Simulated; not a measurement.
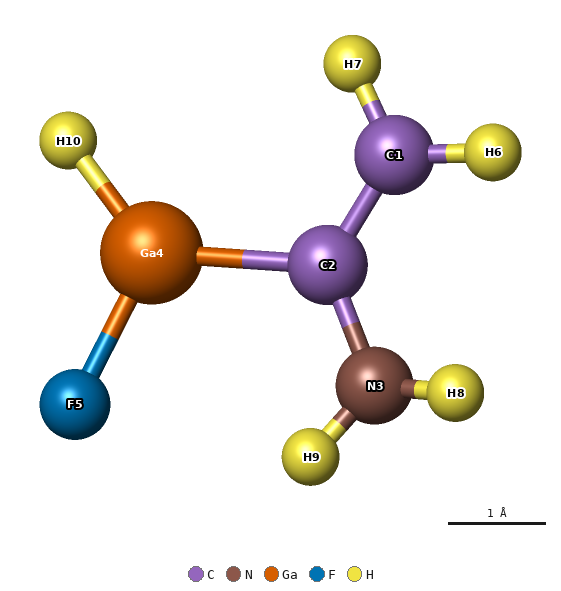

Fig. 1: The input geometry (ball-and-stick view, seen at a tilt; atoms are numbered from 1 in the order of the input). Sticks mark near contacts.

## Run report: C$_{2}$H$_{5}$FGaN, molecular dynamics (part 1 of 2)

The run: molecular dynamics of C$_{2}$H$_{5}$FGaN, SMILES C=[C](N)[GaH][F]. Method and program: RKS BLYP/6-31G*.

The geometry comes from this level: PBE0-D4/def2-TZVP. Figures and captions count atoms from 1; the log counts them from 0 in places.

## Input
```yaml
crystal:
  periodic: [false, false, false]
  atoms:
    - {symbol: C, position_ang: [0.915776, 0.504291, 1.117324]}
    - {symbol: C, position_ang: [-0.029144, 0.036658, 0.284249]}
    - {symbol: N, position_ang: [-1.355181, -0.124191, 0.602907]}
    - {symbol: Ga, position_ang: [0.527984, -0.484299, -1.501554]}
    - {symbol: F, position_ang: [-0.885709, -0.869901, -2.496976]}
    - {symbol: H, position_ang: [0.690800, 0.838795, 2.128127]}
    - {symbol: H, position_ang: [1.952069, 0.555194, 0.808803]}
    - {symbol: H, position_ang: [-1.712047, 0.352172, 1.416373]}
    - {symbol: H, position_ang: [-2.009968, -0.218957, -0.153790]}
    - {symbol: H, position_ang: [1.905418, -0.589772, -2.205474]}
basis:
  gaussian: {orbitals: "6-31G*"}
hamiltonian: {xc: {name: BLYP}}
md: {timestep: 0.5 fs, n_steps: 20, ensemble: nvt_langevin, temperature: 1000, initial_velocities: maxwell_boltzmann, friction: 0.01, seed: 390}
```

Machine: 4 threads of Arm Neoverse V2, 23 GiB of memory available, shared host.

Command:
```bash
dft run in.yaml --threads 4 --pin off --events-out ev --progress --plain --max-ram 10444MiB
```

## The program's output
```
Functional definition: BLYP
  name "BLYP"
  cite "Becke, Phys. Rev. A 38, 3098 (1988) doi:10.1103/PhysRevA.38.3098"
  cite "Lee, Yang & Parr, Phys. Rev. B 37, 785 (1988) doi:10.1103/PhysRevB.37.785"
  parameter beta = 0.0042
  parameter a = 0.04918
  parameter b = 0.132
  parameter c = 0.2533
  parameter d = 0.349
  exchange = b88_x(beta = beta)
  correlation = lyp_c(a = a, b = b, c = c, d = d)
1250 factors; their error is unknown
mean field evaluation 1: about -58720.2542 eV, gradient 8.0e1 eV
mean field evaluation 2: about -58658.6303 eV, gradient 1.7e2 eV
mean field evaluation 4: about -58732.8382 eV, gradient 1.3e1 eV
mean field evaluation 8: about -58733.1318 eV, gradient 4.0e-1 eV
mean field evaluation 16: about -58733.0658 eV, gradient 1.9e-4 eV
mean field -58733.06582888 eV, -2158.4003585095 hartree, gradient 3.8e-5 eV, S^2 0.000000; 0 other end points of the search recorded, 0 dependent functions left out
the calculation of the forces begins
reference -58733.06618395 eV, -2158.4003715582 hartree; 32, 32 occupied and 73, 73 virtual orbitals, 1250 factors
md step     0: t =     0.00 fs  T =   900.0 K  F+E_penalty+E_count = -58733.06582888 eV  E_kin = 1.163340 eV  (31 SCF iters)
these checks for a lower state are left out or cut short: starts, cluster_reference, orbital_swaps, neighbouring_geometries, increment
1250 factors; their error is unknown
mean field -58733.03091292 eV, -2158.3990753715 hartree, gradient 1.0e-5 eV, S^2 0.000000; 0 other end points of the search recorded, 0 dependent functions left out
[... from here on the field's lines of each further geometry are left out, up to the last ...]
md step     1: t =     0.50 fs  T =   786.1 K  F+E_penalty+E_count = -58733.03091292 eV  E_kin = 1.016159 eV  (33 SCF iters)
md step     2: t =     1.00 fs  T =   761.3 K  F+E_penalty+E_count = -58732.96407017 eV  E_kin = 0.984036 eV  (33 SCF iters)
md step     3: t =     1.50 fs  T =   689.4 K  F+E_penalty+E_count = -58732.88472779 eV  E_kin = 0.891170 eV  (33 SCF iters)
md step     4: t =     2.00 fs  T =   596.8 K  F+E_penalty+E_count = -58732.82053724 eV  E_kin = 0.771402 eV  (33 SCF iters)
md step     5: t =     2.50 fs  T =   555.4 K  F+E_penalty+E_count = -58732.78293444 eV  E_kin = 0.717903 eV  (33 SCF iters)
md step     6: t =     3.00 fs  T =   545.3 K  F+E_penalty+E_count = -58732.76171518 eV  E_kin = 0.704846 eV  (33 SCF iters)
md step     7: t =     3.50 fs  T =   490.5 K  F+E_penalty+E_count = -58732.73871148 eV  E_kin = 0.633968 eV  (34 SCF iters)
md step     8: t =     4.00 fs  T =   525.5 K  F+E_penalty+E_count = -58732.70819212 eV  E_kin = 0.679221 eV  (32 SCF iters)
md step     9: t =     4.50 fs  T =   495.7 K  F+E_penalty+E_count = -58732.66890614 eV  E_kin = 0.640742 eV  (32 SCF iters)
md step    10: t =     5.00 fs  T =   504.0 K  F+E_penalty+E_count = -58732.62616626 eV  E_kin = 0.651492 eV  (32 SCF iters)
md step    11: t =     5.50 fs  T =   502.9 K  F+E_penalty+E_count = -58732.57898582 eV  E_kin = 0.650110 eV  (33 SCF iters)
md step    12: t =     6.00 fs  T =   476.2 K  F+E_penalty+E_count = -58732.52720307 eV  E_kin = 0.615581 eV  (32 SCF iters)
md step    13: t =     6.50 fs  T =   490.6 K  F+E_penalty+E_count = -58732.47569544 eV  E_kin = 0.634196 eV  (32 SCF iters)
md step    14: t =     7.00 fs  T =   439.6 K  F+E_penalty+E_count = -58732.43103694 eV  E_kin = 0.568270 eV  (32 SCF iters)
md step    15: t =     7.50 fs  T =   409.5 K  F+E_penalty+E_count = -58732.39748630 eV  E_kin = 0.529348 eV  (32 SCF iters)
md step    16: t =     8.00 fs  T =   407.1 K  F+E_penalty+E_count = -58732.37472820 eV  E_kin = 0.526180 eV  (33 SCF iters)
md step    17: t =     8.50 fs  T =   454.4 K  F+E_penalty+E_count = -58732.36648684 eV  E_kin = 0.587350 eV  (34 SCF iters)
md step    18: t =     9.00 fs  T =   478.8 K  F+E_penalty+E_count = -58732.37424320 eV  E_kin = 0.618846 eV  (31 SCF iters)
md step    19: t =     9.50 fs  T =   510.9 K  F+E_penalty+E_count = -58732.39186649 eV  E_kin = 0.660348 eV  (34 SCF iters)
the calculation of the forces begins
reference -58732.41195656 eV, -2158.3763291451 hartree; 32, 32 occupied and 73, 73 virtual orbitals, 1250 factors
1250 factors; their error is unknown
mean field evaluation 192: about -58732.4114 eV, gradient 3.0e-1 eV
mean field -58732.41160090 eV, -2158.3763160746 hartree, gradient 2.3e-5 eV, S^2 0.000000; 1 other end points of the search recorded, 0 dependent functions left out
the calculation of the forces begins
reference -58732.41195656 eV, -2158.3763291451 hartree; 32, 32 occupied and 73, 73 virtual orbitals, 1250 factors
md step    20: t =    10.00 fs  T =   522.5 K  F+E_penalty+E_count = -58732.41160090 eV  E_kin = 0.675441 eV  (32 SCF iters)
```

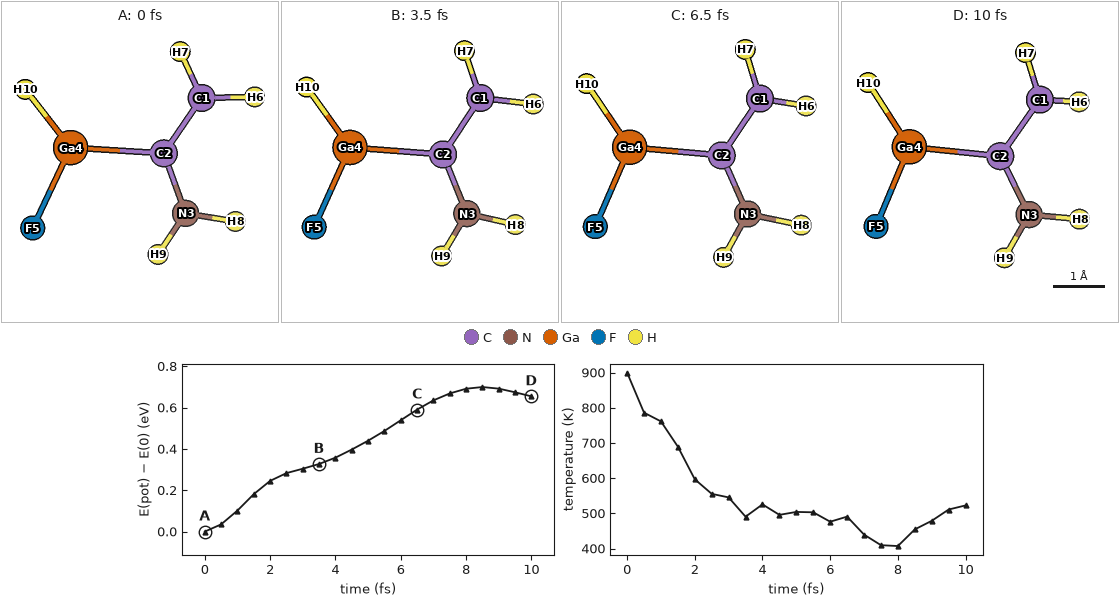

Fig. 2: Frames of the molecular dynamics (ball-and-stick, seen at a tilt) above the curves, on which the letters mark them. The trajectory kept here has 21 frames over 10 fs. The temperature starts at 900 K, ranges from 407 to 900 K and averages 472 K over the second half. The potential energy ends 0.654 eV above its first value. After an unweighted best fit of the last frame on the first, the root-mean-square displacement is 0.18 Å, and H6 has moved furthest (0.42 Å).

```
Total energy: -58732.41195656 eV, -2158.3763291451 hartree
Atom 0 at     0.912870     0.572938     1.022792 Å, force    -0.727937    -1.390839    -2.221224 eV/Å
Atom 1 at    -0.064626    -0.014782     0.220146 Å, force     1.140113     1.995428     0.859564 eV/Å
Atom 2 at    -1.376740    -0.113088     0.683066 Å, force    -0.236275    -1.122181    -1.344545 eV/Å
Atom 3 at     0.542608    -0.492734    -1.532907 Å, force     1.575240     0.404757     0.243520 eV/Å
Atom 4 at    -0.879693    -0.864248    -2.424742 Å, force    -1.522644    -0.616776    -1.436752 eV/Å
Atom 5 at     0.627180     0.430134     2.001708 Å, force    -0.123313     0.834480     3.092675 eV/Å
Atom 6 at     1.943956     0.800140     0.764660 Å, force     0.095814    -0.318083    -0.147124 eV/Å
Atom 7 at    -1.656049     0.426860     1.488387 Å, force     0.021217     0.400915     0.376248 eV/Å
Atom 8 at    -2.080874    -0.125312    -0.069518 Å, force     0.211601    -0.147133     0.476968 eV/Å
Atom 9 at     2.013892    -0.542530    -2.164501 Å, force    -0.433816    -0.040570     0.100668 eV/Å
Dipole moment:    -0.008830     0.181299     0.266723 e Å
```

## Trajectory as extended XYZ (Å, eV, eV/Å), 21 frames, from step=0 to step=20
```
10
Properties=species:S:1:pos:R:3:forces:R:3 step=0 time_fs=0.0 energy=-58733.06583 temperature=900.0
C     0.9158    0.5043    1.1173    0.5765   0.2806   0.4220
C    -0.0291    0.0367    0.2842   -0.0357  -0.1867  -0.4789
N    -1.3552   -0.1242    0.6029   -0.2613  -0.3811   0.1078
Ga    0.5280   -0.4843   -1.5016    0.2305   0.0148   0.0331
F    -0.8857   -0.8699   -2.4970   -0.4346  -0.1163  -0.3138
H     0.6908    0.8388    2.1281   -0.0363   0.1195   0.3334
H     1.9521    0.5552    0.8088    0.3473   0.0312  -0.0265
H    -1.7120    0.3522    1.4164   -0.2624   0.2967   0.4710
H    -2.0100   -0.2190   -0.1538   -0.3937  -0.0440  -0.4179
H     1.9054   -0.5898   -2.2055    0.2696  -0.0148  -0.1302
10
Properties=species:S:1:pos:R:3:forces:R:3 step=1 time_fs=0.5 energy=-58733.03091 temperature=786.1
C     0.9181    0.5082    1.1102   -0.0245   0.3043   1.0545
C    -0.0323    0.0326    0.2858    0.1817  -0.0859  -0.6258
N    -1.3559   -0.1223    0.6078   -0.1098  -0.9183  -0.8275
Ga    0.5282   -0.4848   -1.5032    0.2620   0.0686   0.1682
F    -0.8838   -0.8685   -2.4920   -0.5335  -0.1544  -0.4101
H     0.6610    0.8118    2.1405    0.2078   0.0573  -0.1265
H     1.9502    0.5753    0.8148    0.5462   0.0219  -0.0918
H    -1.7147    0.3372    1.4027   -0.5553   0.8143   1.3964
H    -2.0173   -0.2103   -0.1470   -0.2703  -0.0876  -0.3860
H     1.9081   -0.5866   -2.1979    0.2957  -0.0202  -0.1513
10
Properties=species:S:1:pos:R:3:forces:R:3 step=2 time_fs=1.0 energy=-58732.96407 temperature=761.3
C     0.9206    0.5125    1.1029   -0.6107   0.2734   1.6203
C    -0.0352    0.0287    0.2867    0.3918   0.0248  -0.7442
N    -1.3567   -0.1207    0.6122    0.0080  -1.3886  -1.6753
Ga    0.5286   -0.4853   -1.5049    0.2991   0.1154   0.2796
F    -0.8821   -0.8674   -2.4873   -0.6261  -0.1903  -0.5001
H     0.6317    0.7848    2.1518    0.4629   0.0381  -0.5503
H     1.9494    0.5945    0.8202    0.7087   0.0155  -0.1393
H    -1.7188    0.3266    1.3916   -0.8162   1.2616   2.2088
H    -2.0253   -0.2020   -0.1411   -0.1282  -0.1258  -0.3353
H     1.9108   -0.5835   -2.1924    0.3107  -0.0242  -0.1642
10
Properties=species:S:1:pos:R:3:forces:R:3 step=3 time_fs=1.5 energy=-58732.88473 temperature=689.4
C     0.9228    0.5170    1.0957   -1.1303   0.1848   2.0693
C    -0.0383    0.0251    0.2866    0.6049   0.1535  -0.8146
N    -1.3576   -0.1194    0.6163    0.0721  -1.7245  -2.2696
Ga    0.5291   -0.4858   -1.5063    0.3393   0.1588   0.3642
F    -0.8805   -0.8662   -2.4831   -0.7089  -0.2247  -0.5829
H     0.6038    0.7560    2.1615    0.7121   0.0656  -0.9082
H     1.9500    0.6138    0.8236    0.7999   0.0065  -0.1594
H    -1.7246    0.3194    1.3849   -0.9842   1.5733   2.7854
H    -2.0325   -0.1929   -0.1351   -0.0196  -0.1650  -0.3139
H     1.9142   -0.5789   -2.1877    0.3148  -0.0283  -0.1703
10
Properties=species:S:1:pos:R:3:forces:R:3 step=4 time_fs=2.0 energy=-58732.82054 temperature=596.8
C     0.9247    0.5213    1.0889   -1.5558   0.0662   2.4093
C    -0.0414    0.0219    0.2854    0.8191   0.3010  -0.8166
N    -1.3584   -0.1184    0.6203   -0.0250  -1.8234  -2.4261
Ga    0.5297   -0.4863   -1.5077    0.3986   0.1935   0.4117
F    -0.8795   -0.8650   -2.4793   -0.7789  -0.2557  -0.6566
H     0.5786    0.7284    2.1699    0.9379   0.1194  -1.2109
H     1.9516    0.6332    0.8262    0.8175  -0.0098  -0.1605
H    -1.7330    0.3169    1.3848   -0.9571   1.6410   2.9229
H    -2.0386   -0.1840   -0.1291    0.0535  -0.2014  -0.3117
H     1.9193   -0.5742   -2.1841    0.2903  -0.0307  -0.1616
10
Properties=species:S:1:pos:R:3:forces:R:3 step=5 time_fs=2.5 energy=-58732.78293 temperature=555.4
C     0.9259    0.5257    1.0826   -1.8669  -0.0699   2.6263
C    -0.0445    0.0186    0.2829    1.0224   0.4640  -0.7479
N    -1.3592   -0.1175    0.6238   -0.2711  -1.6743  -2.0992
Ga    0.5302   -0.4870   -1.5092    0.4823   0.2207   0.4354
F    -0.8788   -0.8641   -2.4754   -0.8473  -0.2860  -0.7285
H     0.5580    0.7036    2.1759    1.1150   0.1891  -1.4385
H     1.9546    0.6510    0.8296    0.7674  -0.0354  -0.1541
H    -1.7450    0.3191    1.3910   -0.7138   1.4592   2.6064
H    -2.0434   -0.1773   -0.1220    0.0696  -0.2364  -0.3595
H     1.9255   -0.5707   -2.1821    0.2424  -0.0309  -0.1405
10
Properties=species:S:1:pos:R:3:forces:R:3 step=6 time_fs=3.0 energy=-58732.76172 temperature=545.3
C     0.9268    0.5301    1.0766   -2.0306  -0.2076   2.7216
C    -0.0476    0.0155    0.2799    1.2163   0.6255  -0.6539
N    -1.3602   -0.1170    0.6269   -0.5756  -1.3574  -1.4188
Ga    0.5310   -0.4877   -1.5109    0.5791   0.2435   0.4469
F    -0.8781   -0.8632   -2.4713   -0.9146  -0.3156  -0.7989
H     0.5407    0.6802    2.1781    1.2519   0.2753  -1.5732
H     1.9600    0.6677    0.8327    0.6143  -0.0760  -0.1300
H    -1.7588    0.3243    1.4025   -0.3273   1.1103   1.9872
H    -2.0460   -0.1721   -0.1144    0.0065  -0.2684  -0.4689
H     1.9326   -0.5681   -2.1813    0.1800  -0.0298  -0.1119
```

The run behind this (10 atoms in its input) needed 23 s of wall time on 4 threads of Arm Neoverse V2. The machine was shared with other jobs. The program was a development build.
